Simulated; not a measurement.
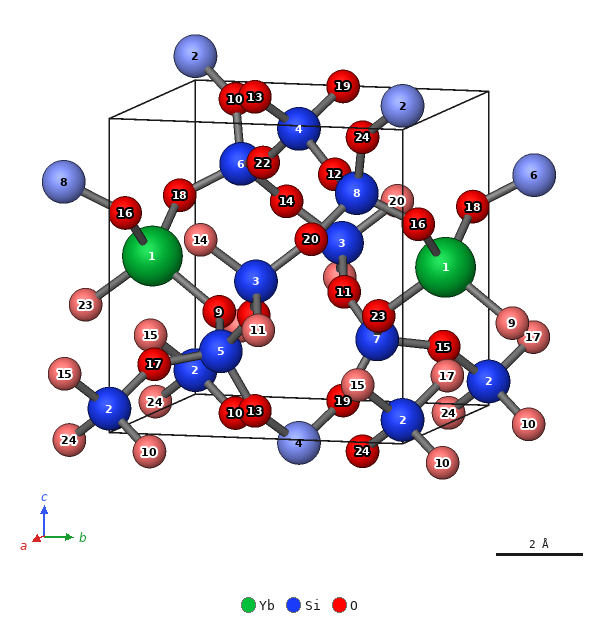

*The structure as given in the input (ball-and-stick view of the cell of the calculation, seen slightly off an axis; neighbours outside the cell are drawn fainter; atoms are numbered from 1 in the order of the input). An atom can appear more than once, as a periodic image.*

Near neighbours in the periodic cell (some may lie outside the picture): Yb has 4 O at 2.08 to 2.09 Å; Si has 4 O at 1.61 to 1.65 Å; O has 1 Si at 1.61 Å and 1 Yb at 2.08 to 2.09 Å; O has 2 Si at 1.62 to 1.65 Å.

**YbSi7O16 (charge −1): single-point calculation (part 1 of 3)**

The run: single-point calculation of YbSi7O16 (defect cell, 24 atoms in the cell, total charge −1). Method and program: DFT PBE+U, scalar-relativistic, plane waves, PAW, Ueff = 6 eV on Yb f, spin-polarised.

The structure derives from a Materials Project entry. It belongs to a series of runs on one base structure; here: search for the state of the open shells. Figures and captions count atoms from 1; the log counts them from 0 in places.

**The input**
```yaml
crystal:
  lattice:
    - [-5.0262973975, 5.0262973975, 0.0]
    - [5.0262973975, 5.0262973975, 0.0]
    - [0.0, 0.0, -7.3717410235]
  atoms:
    - { symbol: Yb, position: [0.5, 0.0, 0.500825501], spin: 1.0 }
    - { symbol: Si, position: [1.0, 0.0, 0.0761135778] }
    - { symbol: Si, position: [1.0, 0.5, 0.4993466436] }
    - { symbol: Si, position: [0.5, 0.5, -0.0762271161] }
    - { symbol: Si, position: [0.7148299109, 0.2961010739, 0.2344462477] }
    - { symbol: Si, position: [0.2025595314, 0.2154149383, 0.7656956049] }
    - { symbol: Si, position: [0.2851700891, 0.7038989261, 0.2344462477] }
    - { symbol: Si, position: [0.7974404686, 0.7845850617, 0.7656956049] }
    - { symbol: O, position: [0.5234880484, 0.2348949289, 0.3344977211] }
    - { symbol: O, position: [0.1006655985, 0.166070944, 0.9579103469] }
    - { symbol: O, position: [0.1722570422, 0.5580804278, 0.3666395136] }
    - { symbol: O, position: [0.6087316998, 0.6541510318, 0.7976226632] }
    - { symbol: O, position: [0.664881352, 0.3978448833, 0.0422690622] }
    - { symbol: O, position: [0.0575835783, 0.3279528682, 0.6324788125] }
    - { symbol: O, position: [0.1547440054, 0.8923938411, 0.2022841069] }
    - { symbol: O, position: [0.7368735053, 0.9763250454, 0.666126618] }
    - { symbol: O, position: [0.8452559946, 0.1076061589, 0.2022841069] }
    - { symbol: O, position: [0.2631264947, 0.0236749546, 0.666126618] }
    - { symbol: O, position: [0.335118648, 0.6021551167, 0.0422690622] }
    - { symbol: O, position: [0.9424164217, 0.6720471318, 0.6324788125] }
    - { symbol: O, position: [0.8277429578, 0.4419195722, 0.3666395136] }
    - { symbol: O, position: [0.3912683002, 0.3458489682, 0.7976226632] }
    - { symbol: O, position: [0.4765119516, 0.7651050711, 0.3344977211] }
    - { symbol: O, position: [0.8993344015, 0.833929056, 0.9579103469] }
  host:
    lattice:
      - [-2.5131486988, 2.5131486988, 3.6858705117]
      - [2.5131486988, -2.5131486988, 3.6858705117]
      - [2.5131486988, 2.5131486988, -3.6858705117]
    atoms:
      - { symbol: Si, position: [0.0, 0.0, 0.0] }
      - { symbol: Si, position: [0.75, 0.25, 0.5] }
      - { symbol: O, position: [0.375, 0.217478609, 0.342478609] }
      - { symbol: O, position: [0.967478609, 0.625, 0.842478609] }
      - { symbol: O, position: [0.782521391, 0.125, 0.157521391] }
      - { symbol: O, position: [0.875, 0.032521391, 0.657521391] }
total_charge: -1
basis:
  ecutwfc: 420
  xc_grid: 2
kpoints:
  mp_grid: { grid: [1, 1, 1], shift: [0.0, 0.0, 0.0] }
hamiltonian:
  xc: pbe
  hubbard: { sites: [{ species: Yb, l: f, u_eff: 6.0 }] }
scf:
  occupations: { method: gaussian, width: 0.02 }
output:
  forces: true
  stress: false
  eigenvalues: true
  populations: true
  hubbard: { sites: [{ species: Yb, l: f }] }
magnetization:
  spin_polarized: true
```

Hardware: 8 threads of Arm Neoverse V2, 24 GiB of memory available, shared host.

Command:
```bash
dft run input.yaml --threads 8 --pin off --max-ram 16384MiB --backend cpu --events-out ev --progress --plain --runs-dir out
```

**Log**
```
Yb: projections on atomic orbitals take those of the free atom [Kr 4d10] 4f14 5s2 5p6 5d0 6s2, of charge +0.00 (hamiltonian.pseudopotentials.projection_atoms); the dataset's partial waves leave at most 1.5e-4 of an orbital's norm unspanned inside its sphere
Si: projections on atomic orbitals take those of the free atom [Ne] 3s2 3p2, of charge +0.00 (hamiltonian.pseudopotentials.projection_atoms); the dataset's partial waves leave at most 6.1e-8 of an orbital's norm unspanned inside its sphere
O: projections on atomic orbitals take those of the free atom [He] 2s2 2p4, of charge +0.00 (hamiltonian.pseudopotentials.projection_atoms); the dataset's partial waves leave at most 1.9e-8 of an orbital's norm unspanned inside its sphere
Engine: dft, aarch64-unknown-linux-gnu
Pseudopotentials: kind: paw
Pseudopotential: Yb, paw, valence charge 24, recommended cutoff 420 eV (normal), Yb.paw
Pseudopotential: Si, paw, valence charge 4, recommended cutoff 420 eV (normal), Si.paw
Pseudopotential: O, paw, valence charge 6, recommended cutoff 420 eV (normal), O.paw
Functional definition: PBE
  parameter kappa = 0.804
  parameter beta = 0.06672455060314922
  exchange = pbe_x(kappa = kappa, mu = beta*pi^2/3)
  correlation = pbe_c(beta = beta)
Crystal: 24 atoms, lattice volume = 372.474 Å³
Basis set: ecut = 420 eV, 7285 PW (Γ), exchange–correlation on 96×96×100 points (8 copies of the dense FFT grid, shifted against one another)
Bands: 99, of which v1, the nominal top of the filled ones, is band 75 counted from 1 (74 counted from 0)
Symmetry: 2 space group operations
Space group: P2 (ITA 3), of the structure as read, at distance tolerance 7.2e-5 Å
Magnetic group: BNS 3.1 (UNI 8), of the structure as read, at distance tolerance 7.2e-5 Å
k-points: 1
Non-local potential: Yb, projectors of the file, l = 0: 3, l = 1: 2, l = 2: 2, l = 3: 3
Non-local potential: Si, projectors of the file, l = 0: 2, l = 1: 2, l = 2: 2
Non-local potential: O, projectors of the file, l = 0: 2, l = 1: 2, l = 2: 1
PAW form: soft (Blöchl's): semilocal exchange-correlation on the pseudo side does not see the compensation charge
PAW one-centre angular grid: Yb, 590 points (default); XC on 64 Gauss nodes
PAW one-centre angular grid: Si, 110 points (default); XC on 64 Gauss nodes
PAW one-centre angular grid: O, 110 points (default); XC on 64 Gauss nodes
Initial density: superposition of atomic densities (chi_scale 0.1, normalization cell, long waves kept (reshape's long-wave potential 0.11 eV rms))
Starting moments: Σ|m| = 1 μB on 1 of 24 sites
Initial wavefunctions: pseudopotential atomic-orbital guess
Functional: x = pbe(κ = 0.804, μ = 0.2195149727645171), c = pbe(β = 0.06672455060314922)
```

The PBE+U single point behind this (24 atoms in its input) took 7.6 s of wall time on 8 threads of Arm Neoverse V2. The machine was shared, so the time is rough. The program was a development build.
